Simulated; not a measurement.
**How many bands does the GW gap of VAg3O4 (C2/c) need?**

Wanted: a G0W0 gap for VAg3O4 (C2/c) that is converged in bands and cutoff, or an estimate of the limit.

Main program and level: unnamed code; G0W0 on LDA, plane waves, PAW.

In doubt: the elements are of a kind flagged for part-filled d or f shells, though by formal charges that shell is empty here, so the flag may not apply.

### Step 1. The structure

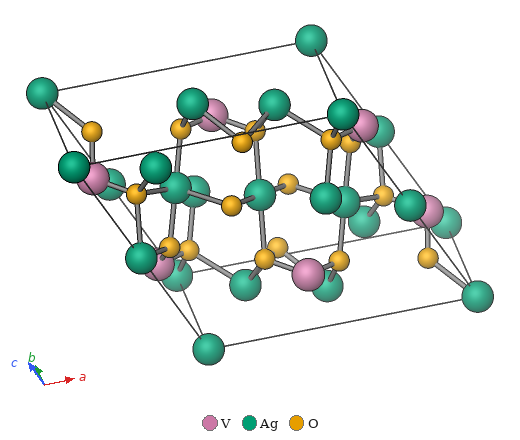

Start, viewed from a free direction; vanadium pink, silver teal, oxygen orange. This picture shows the conventional cell, with its axes. Bonds to atoms that aren't drawn are left out. Some periodic images of atoms are drawn too.

The cell and positions come from the Crystallography Open Database and are kept as given unless a step says otherwise. The default PAW set here is soft_2. Its files were made with PBE.

### Step 2. 159 empty bands, screening to 45 eV

G0W0 replaces the xc potential by the self-energy, built once from these orbitals. Only a window of levels is corrected, while the sums run over the empty bands that the input names.

File input.yaml:

```yaml
crystal:
  lattice:
    - [5.08835, -2.48935, 0.0]
    - [5.08835, 2.48935, 0.0]
    - [-4.4278563185, 0.0, 9.2053392351]
  atoms:
    - { symbol: V, position: [0.53616, 0.46384, 0.25] }
    - { symbol: V, position: [0.46384, 0.53616, 0.75] }
    - { symbol: Ag, position: [0.21932, 0.30098, 0.40231] }
    - { symbol: Ag, position: [0.69902, 0.78068, 0.09769] }
    - { symbol: Ag, position: [0.78068, 0.69902, 0.59769] }
    - { symbol: Ag, position: [0.30098, 0.21932, 0.90231] }
    - { symbol: Ag, position: [0.0, 0.0, 0.0] }
    - { symbol: Ag, position: [0.0, 0.0, 0.5] }
    - { symbol: O, position: [0.85462, 0.38242, 0.21073] }
    - { symbol: O, position: [0.61758, 0.14538, 0.28927] }
    - { symbol: O, position: [0.14538, 0.61758, 0.78927] }
    - { symbol: O, position: [0.38242, 0.85462, 0.71073] }
    - { symbol: O, position: [0.24073, 0.57213, 0.1027] }
    - { symbol: O, position: [0.42787, 0.75927, 0.3973] }
    - { symbol: O, position: [0.75927, 0.42787, 0.8973] }
    - { symbol: O, position: [0.57213, 0.24073, 0.6027] }
kpoints:
  mp_grid: { grid: [4, 4, 2] }
hamiltonian:
  xc: lda
scf:
  occupations: { method: fixed }
gw:
  n_empty_bands: 159
  ecut_chi: 45
  qp_bands: [v4, c4]
  qp_kpoints: band_edges
  screening: { model: contour_deformation }
```

Launch:

```console
> dft run input.yaml --threads 24 --pin off --max-ram 82944MiB --backend cuda --events-out ev --progress --plain --runs-dir out --devices 1 --max-vram 78GiB
```

Numbers of over 12 decimals in the logs are rounded to 6 here.

What it wrote:

```text
GPUs: using 1 of 1 available (devices: 1).
Engine: dft, aarch64-unknown-linux-gnu
Pseudopotentials: kind: paw
Pseudopotential: V, paw, valence charge 13, recommended cutoff 420 eV (normal), V.paw
Pseudopotential: Ag, paw, valence charge 19, recommended cutoff 420 eV (normal), Ag.paw
Pseudopotential: O, paw, valence charge 6, recommended cutoff 420 eV (normal), O.paw
Functional definition: SPW92
  exchange = slater_x
  correlation = pw_c
[...]
Crystal: 16 atoms, lattice volume = 233.202 Å³
Basis set: ecut = 420 eV, 4553 PW (Γ)
Bands: 113, of which v1, the nominal top of the filled ones, is band 94 counted from 1 (93 counted from 0)
Symmetry: 4 space group operations
Space group: C2/c (ITA 15), of the structure as read, at distance tolerance 6.2e-5 Å
k-points: 14 of 32
Non-local potential: V, projectors of the file, l = 0: 3, l = 1: 2, l = 2: 3, l = 3: 1
Non-local potential: Ag, projectors of the file, l = 0: 3, l = 1: 2, l = 2: 2, l = 3: 1
Non-local potential: O, projectors of the file, l = 0: 2, l = 1: 2, l = 2: 1
PAW form: soft (Blöchl's): semilocal exchange-correlation on the pseudo side does not see the compensation charge
PAW frozen core: V, regenerated for the run's functional, and the local potential with it (the file was generated under x = pbe(κ = 0.804, μ = 0.219515), c = pbe(β = 0.066725))
PAW frozen core: Ag, regenerated for the run's functional, and the local potential with it (the file was generated under x = pbe(κ = 0.804, μ = 0.219515), c = pbe(β = 0.066725))
PAW frozen core: O, regenerated for the run's functional, and the local potential with it (the file was generated under x = pbe(κ = 0.804, μ = 0.219515), c = pbe(β = 0.066725))
PAW one-centre angular grid: V, 590 points (default); XC on 64 Gauss nodes
PAW one-centre angular grid: Ag, 590 points (default); XC on 64 Gauss nodes
PAW one-centre angular grid: O, 110 points (default); XC on 64 Gauss nodes
Initial density: superposition of atomic densities (neutral atoms: chi_scale 0, normalization atom), corrected by the library's trained network
Initial wavefunctions: pseudopotential atomic-orbital guess
[...]
Functional: x = slater, c = lda
SCF iter   1: F=—  HF=-54908.483485 eV  |F-HF|=—  |Δ(HF+E_count)|=         —  Δρ=1.87e-2  dr2=7.64e-1  ethr=1.77e-3  ⟨swp⟩=4.6  Hψ=4811  notcnv=0  defer=182
preconditioner: auto → Resta (q_TF=auto, 2.632 Å⁻¹)  ε∞=10.4  [insulator: Δε(μ)=0.782 eV  Ē_g=8.828 eV  n_scr=72 (ndim 8)  ℏωp=27.1 eV  f_vac=0.078  ε∞_Penn≈10.4]
SCF iter   2: F=—  HF=-54908.351495 eV  |F-HF|=—  |Δ(HF+E_count)|=   1.32e-1  Δρ=1.18e-2  dr2=3.52e-1  ethr=4.06e-4  ⟨swp⟩=2.0  Hψ=2499  notcnv=0  defer=222
SCF iter   3: F=—  HF=-54908.313206 eV  |F-HF|=—  |Δ(HF+E_count)|=   3.83e-2  Δρ=4.74e-3  dr2=5.55e-2  ethr=1.87e-4  ⟨swp⟩=2.3  Hψ=2468  notcnv=0  defer=208
SCF iter   4: F=—  HF=-54908.304139 eV  |F-HF|=—  |Δ(HF+E_count)|=   9.07e-3  Δρ=1.90e-3  dr2=8.47e-3  ethr=2.95e-5  ⟨swp⟩=2.0  Hψ=2186  notcnv=0  defer=238
SCF iter   5: F=—  HF=-54908.302199 eV  |F-HF|=—  |Δ(HF+E_count)|=   1.94e-3  Δρ=6.33e-4  dr2=1.00e-3  ethr=4.50e-6  ⟨swp⟩=2.1  Hψ=2179  notcnv=0  defer=238
SCF iter   6: F=—  HF=-54908.302080 eV  |F-HF|=—  |Δ(HF+E_count)|=   1.20e-4  Δρ=2.62e-4  dr2=1.77e-4  ethr=5.33e-7  ⟨swp⟩=2.0  Hψ=2249  notcnv=0  defer=212
[...]
SCF iter   8: F=—  HF=-54908.302080 eV  |F-HF|=—  |Δ(HF+E_count)|=   7.76e-7  Δρ=3.93e-5  dr2=4.67e-6  ethr=9.19e-9  ⟨swp⟩=2.8  Hψ=2593  notcnv=0  defer=174
SCF iter   9: F=—  HF=-54908.302080 eV  |F-HF|=—  |Δ(HF+E_count)|=   1.30e-7  Δρ=7.88e-6  dr2=2.40e-7  ethr=2.48e-9  ⟨swp⟩=2.0  Hψ=2129  notcnv=0  defer=174
SCF iter  10: F=-54908.302080 eV  HF=-54908.302080 eV  |F-HF|=2.66e-8  |Δ(HF+E_count)|=   8.29e-9  Δρ=3.63e-6  dr2=4.33e-8  ethr=5.32e-11  ⟨swp⟩=8.9  Hψ=4663  notcnv=0
SCF 1 converged in 10 iterations: F = -54908.302080 eV  dr2 = 4.33e-8
  greatest PAW one-centre occupation: 1.002 electrons in one spin orbital (limit 2), on the Ag atom at site 5 (counted from 0), in its partial waves of l = 0
[...]
NSCF: frozen V_eff on 14 k-points
[...]
SCF converged after 10 iterations
[...]
6    98     11.4481   -17.0834    -5.7906   -24.7176  0.6894    13.4892    13.2918  root ?
     7    91      8.5834   -30.9086     4.7139   -26.2127  0.7117     8.6013     8.6014  root
     7    92      8.8495   -31.8086     4.8638   -26.9725  0.7090     8.8770     8.8771  root
     7    93      9.0285   -30.6538     4.5136   -26.1824  0.7184     9.0707     9.0708  root
     7    94      9.0660   -30.9633     4.6426   -26.4093  0.7146     9.1545     9.1547  root
     7    95     10.5155   -16.1478    -2.7933   -19.9324  0.7584    11.5325    11.5068  root
     7    96     10.9525   -15.2744    -4.6756   -21.5231  0.7268    12.6210    12.5255  root
     7    97     11.3107   -16.0782    -5.4443   -23.2744  0.7004    13.2201    13.0627  root ?
     7    98     11.4372   -16.7902    -5.5232   -24.1001  0.6965    13.3965    13.2239  root ?
     8    91      8.4402   -31.2757     4.7535   -26.5620  0.7029     8.4798     8.4799  root
     8    92      8.7955   -31.7005     4.8619   -26.8747  0.7083     8.8316     8.8316  root
     8    93      9.0670   -31.3959     4.7462   -26.7185  0.7150     9.1357     9.1359  root
     8    94      9.2666   -30.6407     4.3097   -26.4892  0.7204     9.4242     9.4248  root
     8    95     10.8499   -14.0210    -4.1832   -19.5891  0.7430    12.3002    12.2349  root
     8    96     11.0306   -15.3322    -4.7770   -21.7187  0.7201    12.7499    12.6401  root ?
     8    97     11.3605   -16.2484    -5.4858   -23.5104  0.7009    13.2992    13.1366  root ?
     8    98     11.5457   -15.3770    -4.3719   -21.1935  0.7239    13.0712    12.9903  root
     9    91      8.6033   -31.9897     4.9566   -27.0740  0.7014     8.6440     8.6441  root
     9    92      8.7807   -31.4530     4.6998   -26.8270  0.7080     8.8544     8.8546  root
     9    93      8.8939   -31.1657     4.6980   -26.5444  0.7122     8.9704     8.9707  root
     9    94      9.2225   -31.0402     4.4602   -26.6960  0.7194     9.3380     9.3383  root
     9    95     10.9255   -14.4861    -3.4560   -19.1014  0.7522    12.1350    12.0849  root
     9    96     11.2054   -15.6394    -5.2232   -22.5653  0.7096    13.0437    12.9081  root ?
     9    97     11.3800   -15.6851    -5.2494   -22.6211  0.7058    13.2043    13.0665  root ?
     9    98     11.4597   -16.7506    -5.6407   -24.2055  0.6938    13.4561    13.2739  root ?
    10    91      8.3462   -32.1694     4.8820   -27.2968  0.6951     8.3555     8.3555  root
    10    92      8.6674   -31.5730     4.7030   -26.9204  0.7082     8.7178     8.7179  root
    10    93      8.8899   -31.5279     4.9220   -26.6542  0.7100     8.9381     8.9382  root
    10    94      9.4527   -31.0202     4.4479   -26.7097  0.7228     9.5895     9.5900  root
    10    95     10.6594   -14.1656    -4.1327   -19.6856  0.7459    12.1089    12.0467  root
    10    96     11.4829   -16.6306    -5.8052   -24.2375  0.6880    13.4744    13.2846  root ?
    10    97     11.7323   -16.8933    -5.6351   -24.2804  0.6827    13.6700    13.4843  root ?
    10    98     12.0141   -18.1343    -5.5430   -25.4114  0.6701    13.9248    13.7482  root ?
    11    91      8.6115   -31.4455     4.9094   -26.5766  0.7031     8.6520     8.6521  root
    11    92      8.6115   -31.4455     4.9094   -26.5766  0.7031     8.6520     8.6521  root
[...]
11    97     11.6966   -17.1307    -5.5976   -24.4797  0.6853    13.6303    13.4481  root ?
    11    98     11.6966   -17.1307    -5.5976   -24.4797  0.6853    13.6303    13.4481  root ?
[...]
12    97     11.1876   -16.4669    -5.6913   -24.0204  0.7004    13.2276    13.0498  root ?
    12    98     11.5107   -16.5838    -5.8991   -24.3080  0.6876    13.5344    13.3358  root ?
    13    91      8.6683   -31.7300     4.8665   -26.8816  0.7048     8.6864     8.6864  root
    13    92      8.6683   -31.7300     4.8665   -26.8816  0.7048     8.6864     8.6864  root
    13    93      9.1567   -31.3759     4.6480   -26.8139  0.7165     9.2425     9.2427  root
    13    94      9.1567   -31.3759     4.6480   -26.8139  0.7165     9.2425     9.2427  root
    13    95     10.9902   -14.4697    -4.8858   -20.9335  0.7270    12.6657    12.5682  root
    13    96     10.9902   -14.4697    -4.8858   -20.9335  0.7270    12.6657    12.5682  root
    13    97     11.1755   -15.0265    -3.5635   -19.8234  0.7430    12.4640    12.4089  root
    13    98     11.1755   -15.0265    -3.5635   -19.8234  0.7430    12.4640    12.4089  root
```

Elapsed: 10 s, on 1 × NVIDIA GB200 (shared by 2 runs) with 24 threads of Arm Neoverse V2, shared host; peak memory 1.7 GiB; 31 s of CPU time.

Numbers from this step:

* bands summed: 253
* RPA ε∞ on this mesh (eigenvalues): 6.325, 6.327, 7.255
* plane waves in the screening matrix: 165
* q-points in the mesh: 32
* G0W0 gap on the mesh: 1.599 eV
* k of the valence top: 0.25, -0.25, 0
* k of the conduction bottom: 0, 0, 0
* starting gap on the mesh: 0.8578 eV
* Z at the valence top: 0.7228
* Z at the conduction bottom: 0.7548
* least direct G0W0 gap on the computed points: 2.212 eV

The gap on the mesh goes from 0.86 eV to 1.60 eV, a correction of +0.74 eV. Between the two edge states, bare exchange in place of the xc potential would open the gap by 7.31 eV, and correlation takes back 6.56 eV.

### Step 3. 452 empty bands, screening to 90 eV

Bands and screening cutoff are moved together, since each hides the error of the other.

input.yaml, as its differences from that of step 2:

```diff
@@ -29,4 +29,4 @@
 gw:
-  n_empty_bands: 159
-  ecut_chi: 45
+  n_empty_bands: 452
+  ecut_chi: 90
   qp_bands: [v4, c4]
```

What it wrote:

```text
GPUs: using 1 of 1 available (devices: 1).
[...]
Crystal: 16 atoms, lattice volume = 233.202 Å³
Basis set: ecut = 420 eV, 4553 PW (Γ)
Bands: 113, of which v1, the nominal top of the filled ones, is band 94 counted from 1 (93 counted from 0)
Symmetry: 4 space group operations
[...]
k-points: 14 of 32
[...]
SCF iter   1: F=—  HF=-54908.483485 eV  |F-HF|=—  |Δ(HF+E_count)|=         —  Δρ=1.87e-2  dr2=7.64e-1  ethr=1.77e-3  ⟨swp⟩=4.6  Hψ=4811  notcnv=0  defer=182
[...]
SCF iter   6: F=—  HF=-54908.302080 eV  |F-HF|=—  |Δ(HF+E_count)|=   1.20e-4  Δρ=2.62e-4  dr2=1.77e-4  ethr=5.33e-7  ⟨swp⟩=2.0  Hψ=2249  notcnv=0  defer=212
[...]
SCF iter   8: F=—  HF=-54908.302080 eV  |F-HF|=—  |Δ(HF+E_count)|=   7.76e-7  Δρ=3.93e-5  dr2=4.67e-6  ethr=9.19e-9  ⟨swp⟩=2.8  Hψ=2593  notcnv=0  defer=174
[...]
SCF iter  10: F=-54908.302080 eV  HF=-54908.302080 eV  |F-HF|=2.66e-8  |Δ(HF+E_count)|=   8.29e-9  Δρ=3.63e-6  dr2=4.33e-8  ethr=5.32e-11  ⟨swp⟩=8.9  Hψ=4663  notcnv=0
SCF 1 converged in 10 iterations: F = -54908.302080 eV  dr2 = 4.33e-8
[...]
NSCF: frozen V_eff on 14 k-points
[...]
SCF converged after 10 iterations
[...]
6    98     11.4481   -17.0834    -6.1809   -24.7176  0.6823    13.0078    12.9015  root ?
     7    91      8.5834   -30.9086     4.5241   -26.2127  0.7064     8.4104     8.4115  root
     7    92      8.8495   -31.8086     4.6955   -26.9725  0.7033     8.7081     8.7088  root
     7    93      9.0285   -30.6538     4.3385   -26.1824  0.7126     8.8951     8.8957  root
     7    94      9.0660   -30.9633     4.4678   -26.4093  0.7083     8.9797     8.9799  root
     7    95     10.5155   -16.1478    -2.9938   -19.9324  0.7530    11.3206    11.3063  root
     7    96     10.9525   -15.2744    -5.0378   -21.5231  0.7211    12.2265    12.1633  root ?
     7    97     11.3107   -16.0782    -5.8317   -23.2744  0.6939    12.7609    12.6752  root
     7    98     11.4372   -16.7902    -5.9089   -24.1001  0.6897    12.9303    12.8382  root
     8    91      8.4402   -31.2757     4.5608   -26.5620  0.6977     8.2864     8.2871  root
[...]
10    96     11.4829   -16.6306    -6.1903   -24.2375  0.6809    13.0065    12.8995  root ?
    10    97     11.7323   -16.8933    -6.0089   -24.2804  0.6754    13.2194    13.1105  root ?
    10    98     12.0141   -18.1343    -5.9234   -25.4114  0.6623    13.4877    13.3679  root ?
[...]
11    97     11.6966   -17.1307    -5.9713   -24.4797  0.6782    13.1790    13.0743  root ?
    11    98     11.6966   -17.1307    -5.9713   -24.4797  0.6782    13.1790    13.0743  root ?
[...]
12    98     11.5107   -16.5838    -6.2820   -24.3080  0.6804    13.0621    12.9530  root ?
[...]
13    93      9.1567   -31.3759     4.4706   -26.8139  0.7102     9.0651     9.0654  root
    13    94      9.1567   -31.3759     4.4706   -26.8139  0.7102     9.0651     9.0654  root
    13    95     10.9902   -14.4697    -5.2587   -20.9335  0.7215    12.2624    12.1952  root ?
    13    96     10.9902   -14.4697    -5.2587   -20.9335  0.7215    12.2624    12.1952  root ?
    13    97     11.1755   -15.0265    -3.8352   -19.8234  0.7378    12.1688    12.1373  root
    13    98     11.1755   -15.0265    -3.8352   -19.8234  0.7378    12.1688    12.1373  root
```

Elapsed: 20 s, on 1 × NVIDIA GB200 (shared by 2 runs) with 24 threads; peak memory 2.6 GiB.

Numbers from this step:

```
bands summed                                 : 546
RPA ε∞ on this mesh (eigenvalues)            : 6.298, 6.312, 7.240
plane waves in the screening matrix          : 451
q-points in the mesh                         : 32
G0W0 gap on the mesh                         : 1.624 eV
k of the valence top                         : 0.25, -0.25, 0
k of the conduction bottom                   : 0, 0, 0
starting gap on the mesh                     : 0.8578 eV
Z at the valence top                         : 0.7159
Z at the conduction bottom                   : 0.7488
least direct G0W0 gap on the computed points : 2.181 eV
```

Against the run with 4×4×2 mesh, 159 empty bands, screening to 45 eV, the gap moves by +0.03 eV.

### Step 4. 972 empty bands, screening to 150 eV

input.yaml, as its differences from that of step 3:

```diff
@@ -29,4 +29,4 @@
 gw:
-  n_empty_bands: 452
-  ecut_chi: 90
+  n_empty_bands: 972
+  ecut_chi: 150.0
   qp_bands: [v4, c4]
```

What it wrote:

```text
GPUs: using 1 of 1 available (devices: 1).
[...]
Crystal: 16 atoms, lattice volume = 233.202 Å³
Basis set: ecut = 420 eV, 4553 PW (Γ)
Bands: 113, of which v1, the nominal top of the filled ones, is band 94 counted from 1 (93 counted from 0)
Symmetry: 4 space group operations
[...]
k-points: 14 of 32
[...]
7    97     11.3107   -16.0782    -6.0633   -23.2744  0.6895    12.5057    12.4436  root
[...]
12    97     11.1876   -16.4669    -6.3493   -24.0204  0.6890    12.4665    12.3917  root ?
[...]
13    95     10.9902   -14.4697    -5.4444   -20.9335  0.7177    12.0473    12.0095  root
    13    96     10.9902   -14.4697    -5.4444   -20.9335  0.7177    12.0473    12.0095  root
    13    97     11.1755   -15.0265    -4.0056   -19.8234  0.7341    11.9863    11.9668  root
    13    98     11.1755   -15.0265    -4.0056   -19.8234  0.7341    11.9863    11.9668  root
[key lines of the parts left out:]
SCF converged after 10 iterations
```

The job ended after 55 s (1 × NVIDIA GB200 (shared by 2 runs) with 24 threads; peak memory 5.1 GiB).

This step gave:

* bands summed: 1066
* RPA ε∞ on this mesh (eigenvalues): 6.250, 6.269, 7.197
* plane waves in the screening matrix: 961
* G0W0 gap on the mesh: 1.682 eV
* k of the valence top: 0.25, -0.25, 0
* k of the conduction bottom: 0, 0, 0
* starting gap on the mesh: 0.8578 eV
* least direct G0W0 gap on the computed points: 2.232 eV

Against the run with 4×4×2 mesh, 452 empty bands, screening to 90 eV, the gap moves by +0.06 eV.

### Step 5. Changing the k mesh: 2×2×2 mesh, 452 empty bands, screening to 90 eV

A second mesh at equal bands and cutoff isolates the sampling error. Bands and cutoff differ from the step before, so it is read against an earlier run that matches them.

input.yaml, as its differences from that of step 4:

```diff
@@ -23,3 +23,3 @@
 kpoints:
-  mp_grid: { grid: [4, 4, 2] }
+  mp_grid: { grid: [2, 2, 2] }
 hamiltonian:
@@ -29,4 +29,4 @@
 gw:
-  n_empty_bands: 972
-  ecut_chi: 150.0
+  n_empty_bands: 452
+  ecut_chi: 90
   qp_bands: [v4, c4]
```

What it wrote:

```text
GPUs: using 1 of 1 available (devices: 1).
[...]
Crystal: 16 atoms, lattice volume = 233.202 Å³
Basis set: ecut = 420 eV, 4553 PW (Γ)
Bands: 113, of which v1, the nominal top of the filled ones, is band 94 counted from 1 (93 counted from 0)
Symmetry: 4 space group operations
[...]
k-points: 6 of 8
[...]
3    98     11.6863   -17.1111    -6.2341   -24.7895  0.6736    13.2391    13.1306  root ?
[...]
4    98     11.4991   -16.4776    -6.3856   -24.3086  0.6781    13.0484    12.9445  root ?
[...]
5    95     10.9863   -14.4321    -5.3486   -20.9960  0.7183    12.2598    12.2017  root
     5    96     10.9863   -14.4321    -5.3486   -20.9960  0.7183    12.2598    12.2017  root
     5    97     11.1740   -14.9405    -3.8871   -19.7806  0.7360    12.1561    12.1270  root
     5    98     11.1740   -14.9405    -3.8871   -19.7806  0.7360    12.1561    12.1270  root
[key lines of the parts left out:]
SCF converged after 10 iterations
```

Elapsed: 5 s, on 1 × NVIDIA GB200 (shared by 2 runs) with 24 threads; peak memory 1.8 GiB; 13 s of CPU time.

This step gave:

| Property | Result |
| --- | --- |
| bands summed | 546 |
| RPA ε∞ on this mesh (eigenvalues) | 6.428, 6.598, 7.345 |
| plane waves in the screening matrix | 451 |
| G0W0 gap on the mesh | 1.722 eV |
| k of the valence top | 0, -0.5, -0.5 |
| k of the conduction bottom | 0, 0, 0 |
| starting gap on the mesh | 0.9572 eV |
| least direct G0W0 gap on the computed points | 2.205 eV |

Against the run with 4×4×2 mesh, 452 empty bands, screening to 90 eV, the gap moves by +0.10 eV, while the start moved by +0.10 eV. A band edge is found at another k point on this mesh.

[end of part 1 of 2]

[Paths, hosts, dates, memory and timing lines, banners, echoed tables and standing remarks are left out of the program output.]

[Logs are printed without paths, hosts, clocks, repeated set-up lines and the standing remarks that a program may print on its own settings, such as how far it seeks lower states.]

[Runs of the session that timed out or met a known fault of the program may be left out.]

[Cells called generated may have been cut or substituted from an entry of the Crystallography Open Database or the Materials Project.]

[Hosts, paths, dates, database ids (printed as entryN), source tags and the programs' standing remarks are cut or masked in the printed files.]
